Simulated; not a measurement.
**SiO2+ (quartet): wave-function methods side by side, cc-pVDZ**

Aim: climb from Hartree-Fock through coupled cluster and multireference methods for SiO2+ (quartet) at one geometry and basis, and see what each rung misses.

Computed with an electronic-structure code, Gaussian basis. Level: cc-pVDZ, core rule «outside noble gas», up to 7 orbitals frozen.

Plan: UHF; CCSD(T) on ROHF; CCSD(T) on UHF; BCCD(T) on ROHF; CISD as a restricted active space (open shells left free, so some higher excitations enter); CCSDT(Q) on ROHF; CCSDT(Q) on UHF; CASSCF and MRCISD+Q, 11 electrons in 10 orbitals; CASSCF and NEVPT2, 11 electrons in 10 orbitals.

22 further runs of the same task are left out: 12 that didn't finish, 10 set aside as unsound or not needed. Runs told in other sessions of the task aren't counted.

## Step 1: What is computed

The geometry is a PBE0/def2-TZVP stationary point (not a proven minimum) of the parent state, kept for this charge and spin.

3 atoms, charge 1, spin multiplicity 4.

Atoms are counted from 1 here; the program's logs count them from 0.

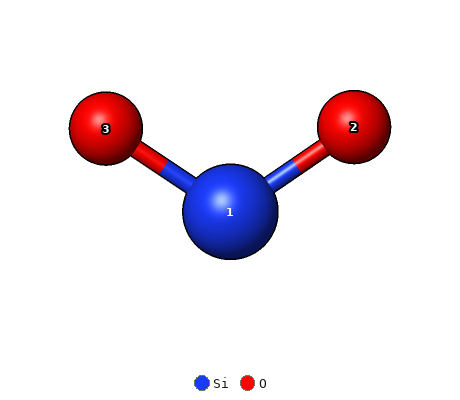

The structure; silicon blue, oxygen red; atoms are numbered from 1 in the order of the file.

As a file:

```xyz
3

Si    0.0000   -0.4712    0.0000
O     0.0000    0.4136   -1.3065
O     0.0000    0.4136    1.3065
```

In the tables R marks a restricted open-shell determinant and U an unrestricted one; 'valence' is the active space of 11 electrons in 10 orbitals; energies count from the table's Hartree-Fock row.

## Step 2: UHF

in.yaml

```yaml
crystal:
  periodic: [false, false, false]
  atoms:
    - {symbol: Si, position_ang: [0.000000, -0.471221, 0.000000]}
    - {symbol: O, position_ang: [0.000000, 0.413593, -1.306543]}
    - {symbol: O, position_ang: [0.000000, 0.413593, 1.306543]}
basis:
  gaussian: {orbitals: cc-pVDZ}
total_charge: 1
magnetization: {spin_polarized: true, initial_magnetization: 3}
hamiltonian: {xc: hf}
output: {orbitals: {seedname: orbitals}}
```

Started as:

```bash
> dft run in.yaml --threads 1 --pin off --events-out ev --progress --plain --max-ram 2393MiB
```

The program printed:

```text
Functional definition: HF
  name "HF"
  cite "Fock, Z. Phys. 61, 126 (1930) doi:10.1007/BF01340294"
  parent pbe
  exchange = exact_x
  correlation = 0
443 factors; integrals over basis functions are off by at most 3.6e-4 eV
mean field evaluation 1: about -11917.4865 eV, gradient 3.0e1 eV
mean field evaluation 2: about -11917.5652 eV, gradient 3.0e1 eV
mean field evaluation 4: about -11922.4491 eV, gradient 3.8e0 eV
mean field evaluation 8: about -11922.7896 eV, gradient 1.6e-1 eV
mean field evaluation 16: about -11922.7907 eV, gradient 3.8e-2 eV
mean field evaluation 32: about -11923.6688 eV, gradient 3.8e0 eV
mean field evaluation 64: about -11923.1719 eV, gradient 2.5e0 eV
mean field evaluation 96: about -11925.0469 eV, gradient 6.9e-2 eV
mean field evaluation 128: about -11925.0412 eV, gradient 2.9e-1 eV
mean field evaluation 160: about -11924.9424 eV, gradient 3.4e-1 eV
mean field evaluation 192: about -11924.9043 eV, gradient 3.9e-1 eV
mean field evaluation 224: about -11919.1404 eV, gradient 1.7e1 eV
mean field evaluation 256: about -11920.7289 eV, gradient 6.6e0 eV
mean field evaluation 288: about -11922.7916 eV, gradient 1.9e-2 eV
mean field -11925.05716969 eV, -438.2377678919 hartree, gradient 2.6e-6 eV, S^2 3.767891; 6 other end points of the search recorded, 0 dependent functions left out
reference -11925.05716969 eV, -438.2377678919 hartree; 16, 13 occupied and 30, 33 virtual orbitals, 443 factors
Total energy: -11925.05716969 eV, -438.2377678919 hartree
```

Wall time 1.7 s (1 thread of Arm Neoverse V2, shared host).

From the report: ⟨S²⟩ of the determinant 3.768 (pure quartet: 3.75).

## Step 3: CCSD(T) on ROHF

in.yaml, as its differences from that of step 2:

```diff
@@ -9,4 +9,4 @@
 total_charge: 1
-magnetization: {spin_polarized: true, initial_magnetization: 3}
-hamiltonian: {xc: hf}
-output: {orbitals: {seedname: orbitals}}
+magnetization: {spin_polarized: false, initial_magnetization: 3}
+correlation: {method: ccsd_t, electrons: outside_noble_gas}
+output: {forces: true}
```

Same command.

The program printed, shortened:

```text
Functional definition: HF
  name "HF"
  cite "Fock, Z. Phys. 61, 126 (1930) doi:10.1007/BF01340294"
  parent pbe
[...]
443 factors; integrals over basis functions are off by at most 3.6e-4 eV
[...]
mean field -11924.80104573 eV, -438.2283555103 hartree, gradient 2.4e-6 eV, S^2 3.750000; 17 other end points of the search recorded, 0 dependent functions left out
[...]
determinant -11924.80104573 eV, -438.2283555103 hartree, with singles and doubles -11934.73175327 eV, -438.5933022809 hartree
determinant -11924.79702146 eV, -438.2282076209 hartree, with singles and doubles -11934.68054024 eV, -438.5914202367 hartree
determinant -11924.18369069 eV, -438.2056681309 hartree, with singles and doubles -11934.05221769 eV, -438.5683298090 hartree
determinant -11921.26620163 eV, -438.0984523856 hartree, with singles and doubles -11934.05850938 eV, -438.5685610244 hartree
[...]
7 core orbitals not correlated: weight in the atoms' cores, before any rotation towards them, 1.000 or more for the frozen orbitals, at most 0.000 for the correlated occupied ones
reference -11924.79702146 eV, -438.2282076209 hartree; 9, 6 occupied and 30, 33 virtual orbitals, 443 factors
second order -8.96719188 eV of doubles, -0.16229868 eV of singles
cycle   1  -9.88889883 eV  change    3.8e-6 eV  update   4.3e-6
[...]
cycle   4  -9.88890194 eV  change   -6.7e-7 eV  update   7.8e-7
perturbative correction -0.24062700 eV, -0.0088428791 hartree
[...]
Total energy: -11934.92655040 eV, -438.6004609434 hartree
Atom 0 at     0.000000    -0.471221     0.000000 Å, force     0.000000    -5.232350    -0.000000 eV/Å
Atom 1 at     0.000000     0.413593    -1.306543 Å, force     0.000000     2.616175    -4.178968 eV/Å
Atom 2 at     0.000000     0.413593     1.306543 Å, force    -0.000000     2.616175     4.178968 eV/Å
Dipole moment:    -0.000000    -0.600656    -0.000000 e Å
```

It took 12 s on 1 thread of Arm Neoverse V2, shared host.

From the report: correlation -10.1295 eV; T1 0.027; largest double amplitude 0.03.

## Step 4: CCSD(T) on UHF

in.yaml, as its differences from that of step 3:

```diff
@@ -9,3 +9,3 @@
 total_charge: 1
-magnetization: {spin_polarized: false, initial_magnetization: 3}
+magnetization: {spin_polarized: true, initial_magnetization: 3}
 correlation: {method: ccsd_t, electrons: outside_noble_gas}
```

Same command.

The program printed, shortened:

```text
Functional definition: HF
  name "HF"
  cite "Fock, Z. Phys. 61, 126 (1930) doi:10.1007/BF01340294"
  parent pbe
[...]
443 factors; integrals over basis functions are off by at most 3.6e-4 eV
[...]
mean field -11925.05716969 eV, -438.2377678919 hartree, gradient 1.3e-6 eV, S^2 3.767891; 16 other end points of the search recorded, 0 dependent functions left out
determinant -11925.05716969 eV, -438.2377678919 hartree, with singles and doubles -11934.76807757 eV, -438.5946371745 hartree
determinant -11925.04479265 eV, -438.2373130443 hartree, with singles and doubles -11934.68678949 eV, -438.5916498925 hartree
determinant -11924.43496484 eV, -438.2149022857 hartree, with singles and doubles -11934.06126057 eV, -438.5686621286 hartree
determinant -11922.79176420 eV, -438.1545157759 hartree, with singles and doubles -11934.46068799 eV, -438.5833408155 hartree
[...]
7 core orbitals not correlated: weight in the atoms' cores, before any rotation towards them, 1.000 or more for the frozen orbitals, at most 0.000 for the correlated occupied ones
reference -11922.79176420 eV, -438.1545157759 hartree; 9, 6 occupied and 30, 33 virtual orbitals, 443 factors
second order -10.74074782 eV of doubles, -0.00000000 eV of singles
cycle   1  -10.45236773 eV  change    -1.1e0 eV  update   1.2e-1
[...]
cycle  19  -11.69038067 eV  change    6.9e-7 eV  update   5.2e-7
perturbative correction -0.71475850 eV, -0.0262668903 hartree
WARN: these amplitudes may be one of several solutions (largest doubles amplitude 0.25, level shift 5.07 eV)
[...]
Total energy: -11935.19690337 eV, -438.6103962319 hartree
Atom 0 at     0.000000    -0.471221     0.000000 Å, force    -0.000000    -5.523386     0.000000 eV/Å
Atom 1 at     0.000000     0.413593    -1.306543 Å, force     0.000000     2.761693    -3.195013 eV/Å
Atom 2 at     0.000000     0.413593     1.306543 Å, force    -0.000000     2.761693     3.195012 eV/Å
Dipole moment:    -0.000000    -0.503470    -0.000000 e Å
```

Run time: 16 s. Hardware: 1 thread of Arm Neoverse V2, shared host.

From the report: ⟨S²⟩ of the determinant 4.073 (pure quartet: 3.75); correlation -12.4051 eV; T1 0.054; largest double amplitude 0.25. The report flags that the cluster equations may have other roots.

## Step 5: BCCD(T) on ROHF

in.yaml, as its differences from that of step 4:

```diff
@@ -9,4 +9,3 @@
 total_charge: 1
-magnetization: {spin_polarized: true, initial_magnetization: 3}
-correlation: {method: ccsd_t, electrons: outside_noble_gas}
-output: {forces: true}
+magnetization: {spin_polarized: false, initial_magnetization: 3}
+correlation: {method: bccd_t, electrons: outside_noble_gas}
```

The command is unchanged.

The program printed, shortened:

```text
Functional definition: HF
  name "HF"
  cite "Fock, Z. Phys. 61, 126 (1930) doi:10.1007/BF01340294"
  parent pbe
[...]
443 factors; integrals over basis functions are off by at most 3.6e-4 eV
[...]
mean field -11924.80104573 eV, -438.2283555103 hartree, gradient 2.4e-6 eV, S^2 3.750000; 17 other end points of the search recorded, 0 dependent functions left out
[...]
determinant -11924.80104573 eV, -438.2283555103 hartree, with singles and doubles -11934.73175327 eV, -438.5933022809 hartree
determinant -11924.79702146 eV, -438.2282076209 hartree, with singles and doubles -11934.68054024 eV, -438.5914202367 hartree
determinant -11924.18369069 eV, -438.2056681309 hartree, with singles and doubles -11934.05221769 eV, -438.5683298090 hartree
determinant -11921.26620163 eV, -438.0984523856 hartree, with singles and doubles -11934.05850938 eV, -438.5685610244 hartree
determinant -11919.54060057 eV, -438.0350377163 hartree, with singles and doubles -11929.97303938 eV, -438.4184227711 hartree
determinant -11924.80104573 eV, -438.2283555103 hartree, with singles and doubles -11934.68242791 eV, -438.5914896073 hartree
determinant -11924.79702146 eV, -438.2282076209 hartree, with singles and doubles -11934.68592414 eV, -438.5916180914 hartree
7 core orbitals not correlated: weight in the atoms' cores, before any rotation towards them, 1.000 or more for the frozen orbitals, at most 0.000 for the correlated occupied ones
reference -11924.79702146 eV, -438.2282076209 hartree; 9, 6 occupied and 30, 33 virtual orbitals, 443 factors
second order -8.96719188 eV of doubles, -0.16229868 eV of singles
cycle   1  -9.85744578 eV  change    3.1e-2 eV  update   1.5e-2
[...]
cycle   9  -9.85667462 eV  change    1.1e-5 eV  update   1.1e-5
perturbative correction -0.27237297 eV, -0.0100095222 hartree
Total energy: -11934.92606905 eV, -438.6004432541 hartree
```

Wall time 9.5 s (1 thread of Arm Neoverse V2, shared host).

From the report: correlation -10.1290 eV; largest double amplitude 0.03.

## Step 6: CISD as a restricted active space (open shells left free, so some higher excitations enter)

in.yaml, as its differences from that of step 5:

```diff
@@ -10,2 +10,2 @@
 magnetization: {spin_polarized: false, initial_magnetization: 3}
-correlation: {method: bccd_t, electrons: outside_noble_gas}
+correlation: {active_space: {ras: {orbitals: [6, 3, 30], electrons: 15, max_holes: 2, max_particles: 2}, fixed_orbitals: true}}
```

The command is unchanged.

The program printed, shortened:

```text
Functional definition: HF
  name "HF"
  cite "Fock, Z. Phys. 61, 126 (1930) doi:10.1007/BF01340294"
  parent pbe
[...]
443 factors; integrals over basis functions are off by at most 3.6e-4 eV
[...]
mean field -11924.80104573 eV, -438.2283555103 hartree, gradient 2.4e-6 eV, S^2 3.750000; 17 other end points of the search recorded, 0 dependent functions left out
reference -11924.80104573 eV, -438.2283555103 hartree; 16, 13 occupied and 30, 33 virtual orbitals, 443 factors
state -11933.94883167 eV, -438.5645304428 hartree
Total energy: -11933.94883167 eV, -438.5645304428 hartree
```

It took 22 s on 1 thread of Arm Neoverse V2, shared host.

From the report: 213,184 determinants.

(Continued in part 2 of 2.)
